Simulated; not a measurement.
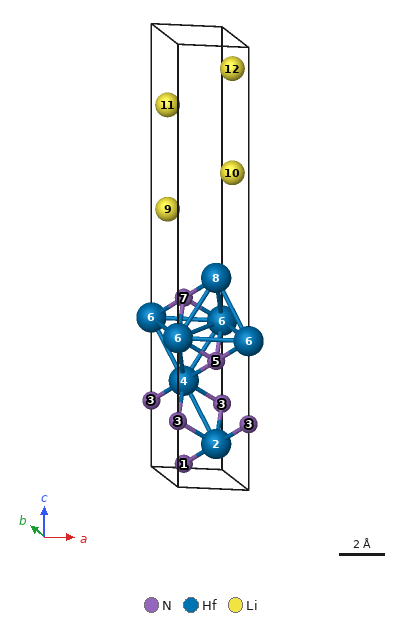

Figure 1. The starting structure (ball-and-stick view of the cell of the calculation, seen slightly off an axis; atoms are numbered from 1 in the order of the input). An atom can appear more than once, as a periodic image.

Run report: LiHfN, geometry relaxation (part 1 of 3)

LiHfN (interface cell, 12 atoms in the cell), computed with DFT PBEsol, scalar-relativistic, plane waves, PAW, no spin polarisation.

The structure derives from an entry of the Crystallography Open Database. It belongs to a series of runs on one base structure; here: film shifted by (0.5, 0.5) in the plane. Figures and captions count atoms from 1; the log counts them from 0 in places.

### What the program printed
```
Engine: dft, x86_64-unknown-linux-gnu
Pseudopotentials: kind: paw
Pseudopotential: N, paw, valence charge 5, recommended cutoff 420 eV (normal), N.paw
Pseudopotential: Hf, paw, valence charge 26, recommended cutoff 420 eV (normal), Hf.paw
Pseudopotential: Li, paw, valence charge 3, recommended cutoff 420 eV (normal), Li.paw
Functional definition: PBEsol
  exchange = pbesol_x
  correlation = pbesol_c
Crystal: 12 atoms, lattice volume = 182.397 Å³
Basis set: ecut = 420 eV, 3597 PW (Γ), exchange–correlation on 48×48×288 points (8 copies of the dense FFT grid, shifted against one another)
Bands: 82, of which v1, the nominal top of the filled ones, is band 68 counted from 1 (67 counted from 0)
Symmetry: 2 space group operations
Space group: Cm (ITA 8), of the structure as read, at distance tolerance 5.7e-5 Å
k-points: 86 of 288 (time reversal used)
Non-local potential: N, projectors of the file, l = 0: 2, l = 1: 2, l = 2: 1
Non-local potential: Hf, projectors of the file, l = 0: 3, l = 1: 2, l = 2: 2, l = 3: 3
Non-local potential: Li, projectors of the file, l = 0: 3, l = 1: 2, l = 2: 1
PAW form: soft (Blöchl's): semilocal exchange-correlation on the pseudo side does not see the compensation charge
PAW frozen core: N, regenerated for the run's functional, and the local potential with it (the file was generated under x = pbe(κ = 0.804, μ = 0.2195149727645171), c = pbe(β = 0.06672455060314922))
PAW frozen core: Hf, regenerated for the run's functional, and the local potential with it (the file was generated under x = pbe(κ = 0.804, μ = 0.2195149727645171), c = pbe(β = 0.06672455060314922))
PAW one-centre angular grid: N, 110 points (default); XC on 64 Gauss nodes
PAW one-centre angular grid: Hf, 590 points (default); XC on 64 Gauss nodes
PAW one-centre angular grid: Li, 110 points (default); XC on 64 Gauss nodes
Initial density: superposition of atomic densities (neutral atoms: chi_scale 0, normalization atom), corrected by the library's trained network
Initial wavefunctions: pseudopotential atomic-orbital guess
Functional: x = pbesol(κ = 0.804, μ = 0.12345679012345678), c = pbesol(β = 0.046)
SCF iter   1: F=—  HF=-64730.962414 eV  |F-HF|=—  |Δ(HF+E_count)|=         —  Δρ=9.07e-3  dr2=4.29e0  ethr=1.77e-3  ⟨swp⟩=5.5  Hψ=23249  notcnv=0  defer=79
preconditioner: auto → LDOS  [metal: Δε(μ)=0.001 eV  Ē_g=12.460 eV  σ=0.100 eV  W_gap=0.01  n_scr=70 (ndim 8)  ℏωp=26.9 eV  f_vac=0.021  D(μ)=2.36/eV (n_scr^D=10)  β→1.0]
SCF iter   2: F=—  HF=-64730.949308 eV  |F-HF|=—  |Δ(HF+E_count)|=   1.31e-2  Δρ=1.20e-2  dr2=2.92e0  ethr=1.77e-3  ⟨swp⟩=2.0  Hψ=9198  notcnv=0  defer=691
SCF iter   3: F=—  HF=-64730.836610 eV  |F-HF|=—  |Δ(HF+E_count)|=   1.13e-1  Δρ=1.10e-3  dr2=3.34e-2  ethr=1.77e-3  ⟨swp⟩=2.0  Hψ=6906  notcnv=0  defer=691
SCF iter   4: F=—  HF=-64730.834770 eV  |F-HF|=—  |Δ(HF+E_count)|=   1.84e-3  Δρ=7.25e-4  dr2=2.73e-3  ethr=2.46e-5  ⟨swp⟩=2.0  Hψ=10394  notcnv=0  defer=683
SCF iter   5: F=—  HF=-64730.834391 eV  |F-HF|=—  |Δ(HF+E_count)|=   3.80e-4  Δρ=1.69e-4  dr2=5.02e-4  ethr=2.00e-6  ⟨swp⟩=2.0  Hψ=10262  notcnv=0  defer=683
SCF iter   6: F=—  HF=-64730.834356 eV  |F-HF|=—  |Δ(HF+E_count)|=   3.47e-5  Δρ=6.70e-5  dr2=2.05e-5  ethr=3.69e-7  ⟨swp⟩=2.0  Hψ=8412  notcnv=0  defer=683
SCF iter   7: F=—  HF=-64730.834267 eV  |F-HF|=—  |Δ(HF+E_count)|=   8.94e-5  Δρ=2.06e-5  dr2=4.38e-6  ethr=1.51e-8  ⟨swp⟩=2.0  Hψ=8688  notcnv=0  defer=682
SCF iter   8: F=—  HF=-64730.834266 eV  |F-HF|=—  |Δ(HF+E_count)|=   4.48e-8  Δρ=7.41e-6  dr2=2.65e-7  ethr=3.22e-9  ⟨swp⟩=1.3  Hψ=6409  notcnv=0  defer=682
SCF iter   9: F=-64730.834266 eV  HF=-64730.834266 eV  |F-HF|=5.98e-8  |Δ(HF+E_count)|=  2.40e-10  Δρ=3.43e-6  dr2=3.78e-8  ethr=7.35e-11  ⟨swp⟩=12.6  Hψ=36535  notcnv=0
SCF 1 converged in 9 iterations: F = -64730.834266 eV  dr2 = 3.78e-8
  greatest PAW one-centre occupation: 1.000 electrons in one spin orbital (limit 2), on the Li atom at site 8 (counted from 0), in its partial waves of l = 0
relax step   1: F+E_penalty+E_count = -64730.83426643 eV  Δ(F+E_penalty+E_count) = +0.000e0 eV  max|allowed force component| = 4.633e0 eV/Å  Δτ_max = 0.0000 Å  P = -3.304 GPa  Ω = 182.397 Å³  fix = [a, b, alpha, beta, gamma]  reactions: a -2.284, b -2.284 GPa; alpha -0.125, beta +0.125, gamma +1.395 GPa/rad  (9 SCF iters, dr2 threshold 1.00e-7 eV, accepted)
Crystal: 12 atoms, lattice volume = 179.702 Å³
Basis set: ecut = 420 eV, 3549 PW (Γ), exchange–correlation on 48×48×288 points (8 copies of the dense FFT grid, shifted against one another)
Initial density: handed on by an earlier stage of this run
Initial wavefunctions: those handed on with the density
SCF iter   1: F=—  HF=-64732.125902 eV  |F-HF|=—  |Δ(HF+E_count)|=         —  Δρ=2.17e-2  dr2=1.66e1  ethr=3.10e-3  ⟨swp⟩=8.4  Hψ=29822  notcnv=0  defer=89
preconditioner: auto → LDOS  [metal: Δε(μ)=0.017 eV  Ē_g=12.391 eV  σ=0.100 eV  W_gap=0.10  n_scr=70 (ndim 8)  ℏωp=27.1 eV  f_vac=0.026  D(μ)=3.77/eV (n_scr^D=12)  β→1.0]
SCF iter   2: F=—  HF=-64731.758797 eV  |F-HF|=—  |Δ(HF+E_count)|=   3.67e-1  Δρ=2.02e-2  dr2=1.86e0  ethr=3.10e-3  ⟨swp⟩=3.0  Hψ=12991  notcnv=0  defer=665
SCF iter   3: F=—  HF=-64731.562610 eV  |F-HF|=—  |Δ(HF+E_count)|=   1.96e-1  Δρ=4.98e-3  dr2=2.86e-1  ethr=1.37e-3  ⟨swp⟩=3.0  Hψ=12642  notcnv=0  defer=678
SCF iter   4: F=—  HF=-64731.545807 eV  |F-HF|=—  |Δ(HF+E_count)|=   1.68e-2  Δρ=9.18e-4  dr2=7.42e-3  ethr=2.10e-4  ⟨swp⟩=2.0  Hψ=10142  notcnv=0  defer=658
SCF iter   5: F=—  HF=-64731.545338 eV  |F-HF|=—  |Δ(HF+E_count)|=   4.69e-4  Δρ=4.07e-4  dr2=1.19e-3  ethr=5.46e-6  ⟨swp⟩=2.0  Hψ=11363  notcnv=0  defer=658
SCF iter   6: F=—  HF=-64731.545060 eV  |F-HF|=—  |Δ(HF+E_count)|=   2.78e-4  Δρ=1.26e-4  dr2=1.42e-4  ethr=8.76e-7  ⟨swp⟩=2.0  Hψ=11561  notcnv=0  defer=658
SCF iter   7: F=—  HF=-64731.545051 eV  |F-HF|=—  |Δ(HF+E_count)|=   9.86e-6  Δρ=4.07e-5  dr2=8.88e-6  ethr=1.04e-7  ⟨swp⟩=1.9  Hψ=6682  notcnv=0  defer=658
SCF iter   8: F=—  HF=-64731.545050 eV  |F-HF|=—  |Δ(HF+E_count)|=   2.37e-7  Δρ=1.54e-5  dr2=3.23e-6  ethr=8.82e-10  ⟨swp⟩=12.5  Hψ=37870  notcnv=0
SCF iter   9: F=-64731.545050 eV  HF=-64731.545050 eV  |F-HF|=5.48e-7  |Δ(HF+E_count)|=   1.17e-7  Δρ=6.69e-6  dr2=5.45e-7  ethr=8.82e-10  ⟨swp⟩=4.2  Hψ=24735  notcnv=0
SCF 2 converged in 9 iterations: F = -64731.545050 eV  dr2 = 5.45e-7
[... from here on the iterations of each SCF are left out, up to the last one ...]
relax step   2: F+E_penalty+E_count = -64731.54504967 eV  Δ(F+E_penalty+E_count) = -7.108e-1 eV  max|allowed force component| = 7.360e-1 eV/Å  Δτ_max = 0.1962 Å  P = -0.653 GPa  Ω = 179.702 Å³  energy of the carried Pulay correction = +4.369e-3 eV  fix = [a, b, alpha, beta, gamma]  reactions: a -1.011, b -1.011 GPa; alpha -0.456, beta +0.456, gamma +0.818 GPa/rad  (9 SCF iters, dr2 threshold 1.20e-6 eV, accepted)
Crystal: 12 atoms, lattice volume = 179.764 Å³
preconditioner: auto → LDOS  [metal: Δε(μ)=0.032 eV  Ē_g=12.570 eV  σ=0.100 eV  W_gap=0.18  n_scr=70 (ndim 8)  ℏωp=27.1 eV  f_vac=0.022  D(μ)=3.21/eV (n_scr^D=10)  β→1.0]
SCF 3 converged in 7 iterations: F = -64731.653969 eV  dr2 = 5.24e-7
relax step   3: F+E_penalty+E_count = -64731.65396853 eV  Δ(F+E_penalty+E_count) = -1.089e-1 eV  max|allowed force component| = 5.597e-1 eV/Å  Δτ_max = 0.1948 Å  P = -0.791 GPa  Ω = 179.764 Å³  energy of the carried Pulay correction = +4.267e-3 eV  fix = [a, b, alpha, beta, gamma]  reactions: a -1.203, b -1.203 GPa; alpha -0.530, beta +0.530, gamma +0.830 GPa/rad  (7 SCF iters, dr2 threshold 1.20e-6 eV, accepted)
Crystal: 12 atoms, lattice volume = 179.841 Å³
preconditioner: auto → LDOS  [metal: Δε(μ)=0.024 eV  Ē_g=12.605 eV  σ=0.100 eV  W_gap=0.13  n_scr=70 (ndim 8)  ℏωp=27.1 eV  f_vac=0.028  D(μ)=2.79/eV (n_scr^D=10)  β→1.0]
SCF 4 converged in 7 iterations: F = -64731.766562 eV  dr2 = 6.04e-7
relax step   4: F+E_penalty+E_count = -64731.76656153 eV  Δ(F+E_penalty+E_count) = -1.126e-1 eV  max|allowed force component| = 3.708e-1 eV/Å  Δτ_max = 0.1953 Å  P = -1.127 GPa  Ω = 179.841 Å³  energy of the carried Pulay correction = +4.142e-3 eV  fix = [a, b, alpha, beta, gamma]  reactions: a -1.462, b -1.462 GPa; alpha -0.690, beta +0.690, gamma +0.793 GPa/rad  (7 SCF iters, dr2 threshold 1.20e-6 eV, accepted)
Crystal: 12 atoms, lattice volume = 179.250 Å³
Basis set: ecut = 420 eV, 3525 PW (Γ), exchange–correlation on 48×48×288 points (8 copies of the dense FFT grid, shifted against one another)
preconditioner: auto → LDOS  [metal: Δε(μ)=0.007 eV  Ē_g=12.630 eV  σ=0.100 eV  W_gap=0.04  n_scr=70 (ndim 8)  ℏωp=27.2 eV  f_vac=0.041  D(μ)=2.89/eV (n_scr^D=10)  β→1.0]
SCF 5 converged in 8 iterations: F = -64731.868609 eV  dr2 = 7.38e-8
relax step   5: F+E_penalty+E_count = -64731.86860899 eV  Δ(F+E_penalty+E_count) = -1.020e-1 eV  max|allowed force component| = 2.309e-1 eV/Å  Δτ_max = 0.1966 Å  P = -1.053 GPa  Ω = 179.250 Å³  energy of the carried Pulay correction = +5.108e-3 eV  fix = [a, b, alpha, beta, gamma]  reactions: a -1.559, b -1.559 GPa; alpha -0.823, beta +0.823, gamma +0.490 GPa/rad  (8 SCF iters, dr2 threshold 1.20e-6 eV, accepted)
Crystal: 12 atoms, lattice volume = 179.154 Å³
preconditioner: auto → LDOS  [metal: Δε(μ)=0.020 eV  Ē_g=12.614 eV  σ=0.100 eV  W_gap=0.11  n_scr=70 (ndim 8)  ℏωp=27.2 eV  f_vac=0.054  D(μ)=2.95/eV (n_scr^D=10)  β→1.0]
SCF 6 converged in 7 iterations: F = -64731.931655 eV  dr2 = 1.06e-6
relax step   6: F+E_penalty+E_count = -64731.93165471 eV  Δ(F+E_penalty+E_count) = -6.305e-2 eV  max|allowed force component| = 1.143e-1 eV/Å  Δτ_max = 0.2000 Å  P = -1.103 GPa  Ω = 179.154 Å³  energy of the carried Pulay correction = +5.264e-3 eV  fix = [a, b, alpha, beta, gamma]  reactions: a -1.681, b -1.681 GPa; alpha -0.401, beta +0.401, gamma +0.459 GPa/rad  (7 SCF iters, dr2 threshold 1.20e-6 eV, accepted)
Crystal: 12 atoms, lattice volume = 179.277 Å³
preconditioner: auto → LDOS  [metal: Δε(μ)=0.016 eV  Ē_g=12.611 eV  σ=0.100 eV  W_gap=0.09  n_scr=70 (ndim 8)  ℏωp=27.2 eV  f_vac=0.060  D(μ)=3.00/eV (n_scr^D=10)  β→1.0]
SCF 7 converged in 7 iterations: F = -64731.963692 eV  dr2 = 3.56e-7
relax step   7: F+E_penalty+E_count = -64731.96369249 eV  Δ(F+E_penalty+E_count) = -3.204e-2 eV  max|allowed force component| = 5.422e-2 eV/Å  Δτ_max = 0.1952 Å  P = -1.131 GPa  Ω = 179.277 Å³  energy of the carried Pulay correction = +5.063e-3 eV  fix = [a, b, alpha, beta, gamma]  reactions: a -1.719, b -1.719 GPa; alpha +0.039, beta -0.039, gamma +0.633 GPa/rad  (7 SCF iters, dr2 threshold 8.17e-7 eV, accepted)
Crystal: 12 atoms, lattice volume = 178.907 Å³
preconditioner: auto → LDOS  [metal: Δε(μ)=0.036 eV  Ē_g=12.567 eV  σ=0.100 eV  W_gap=0.20  n_scr=70 (ndim 8)  ℏωp=27.2 eV  f_vac=0.059  D(μ)=3.58/eV (n_scr^D=12)  β→1.0]
SCF 8 converged in 8 iterations: F = -64731.982929 eV  dr2 = 3.88e-8
relax step   8: F+E_penalty+E_count = -64731.98292881 eV  Δ(F+E_penalty+E_count) = -1.924e-2 eV  max|allowed force component| = 1.213e-1 eV/Å  Δτ_max = 0.2000 Å  P = -1.045 GPa  Ω = 178.907 Å³  energy of the carried Pulay correction = +5.669e-3 eV  fix = [a, b, alpha, beta, gamma]  reactions: a -1.669, b -1.669 GPa; alpha +0.147, beta -0.147, gamma +0.913 GPa/rad  (8 SCF iters, dr2 threshold 1.84e-7 eV, accepted)
Crystal: 12 atoms, lattice volume = 178.995 Å³
preconditioner: auto → LDOS  [metal: Δε(μ)=0.048 eV  Ē_g=12.568 eV  σ=0.100 eV  W_gap=0.26  n_scr=70 (ndim 8)  ℏωp=27.2 eV  f_vac=0.055  D(μ)=4.00/eV (n_scr^D=12)  β→1.0]
SCF 9 converged in 7 iterations: F = -64731.987665 eV  dr2 = 8.99e-8
relax step   9: F+E_penalty+E_count = -64731.98766507 eV  Δ(F+E_penalty+E_count) = -4.736e-3 eV  max|allowed force component| = 5.949e-2 eV/Å  Δτ_max = 0.1485 Å  P = -1.087 GPa  Ω = 178.995 Å³  energy of the carried Pulay correction = +5.525e-3 eV  fix = [a, b, alpha, beta, gamma]  reactions: a -1.655, b -1.655 GPa; alpha +0.091, beta -0.091, gamma +1.060 GPa/rad  (7 SCF iters, dr2 threshold 9.20e-7 eV, accepted)
Crystal: 12 atoms, lattice volume = 179.019 Å³
preconditioner: auto → LDOS  [metal: Δε(μ)=0.024 eV  Ē_g=12.573 eV  σ=0.100 eV  W_gap=0.13  n_scr=70 (ndim 8)  ℏωp=27.2 eV  f_vac=0.054  D(μ)=3.61/eV (n_scr^D=12)  β→1.0]
the search or the solves at the SCF's close seem to have found levels that the self-consistency loop had missed (the run counts 1). By its estimate they hold under 1e-12 electrons; where the run keeps them, the occupations were computed again with them
SCF 10 converged in 7 iterations: F = -64731.977826 eV  dr2 = 1.69e-7
relax step  10: F+E_penalty+E_count = -64731.97782560 eV  Δ(F+E_penalty+E_count) = +9.839e-3 eV  max|allowed force component| = 2.995e-1 eV/Å  Δτ_max = 0.0570 Å  P = -1.678 GPa  Ω = 179.019 Å³  energy of the carried Pulay correction = +5.485e-3 eV  fix = [a, b, alpha, beta, gamma]  (7 SCF iters, dr2 threshold 2.21e-7 eV, rejected (line search))
Crystal: 12 atoms, lattice volume = 178.887 Å³
preconditioner: auto → LDOS  [metal: Δε(μ)=0.072 eV  Ē_g=12.568 eV  σ=0.100 eV  W_gap=0.39  n_scr=70 (ndim 8)  ℏωp=27.2 eV  f_vac=0.055  D(μ)=3.83/eV (n_scr^D=12)  β→1.0]
the search or the solves at the SCF's close seem to have found levels that the self-consistency loop had missed (the run counts 2). By its estimate they hold under 1e-12 electrons; where the run keeps them, the occupations were computed again with them
SCF 11 converged in 9 iterations: F = -64731.989889 eV  dr2 = 8.54e-10
relax step  11: F+E_penalty+E_count = -64731.98988914 eV  Δ(F+E_penalty+E_count) = -2.224e-3 eV  max|allowed force component| = 1.978e-2 eV/Å  Δτ_max = 0.0283 Å  P = -1.126 GPa  Ω = 178.887 Å³  energy of the carried Pulay correction = +5.702e-3 eV  fix = [a, b, alpha, beta, gamma]  reactions: a -1.684, b -1.684 GPa; alpha +0.011, beta -0.011, gamma +1.009 GPa/rad  (9 SCF iters, accepted)
Crystal: 12 atoms, lattice volume = 178.705 Å³
preconditioner: auto → LDOS  [metal: Δε(μ)=0.057 eV  Ē_g=12.563 eV  σ=0.100 eV  W_gap=0.31  n_scr=70 (ndim 8)  ℏωp=27.2 eV  f_vac=0.055  D(μ)=3.98/eV (n_scr^D=12)  β→1.0]
SCF 12 converged in 9 iterations: F = -64731.990930 eV  dr2 = 6.23e-10
```

Run time: the PBEsol cell relaxation behind this (12 atoms in its input) needed 5 min on 2 threads of AMD EPYC 9R45 (Zen 5), with a peak memory of 1.2 GiB. Command: `dft run input.yaml --threads 2 --pin off --max-ram 5120MiB --backend cpu --events-out ev --progress --plain --runs-dir out`. The host was shared, and the program was a development build.
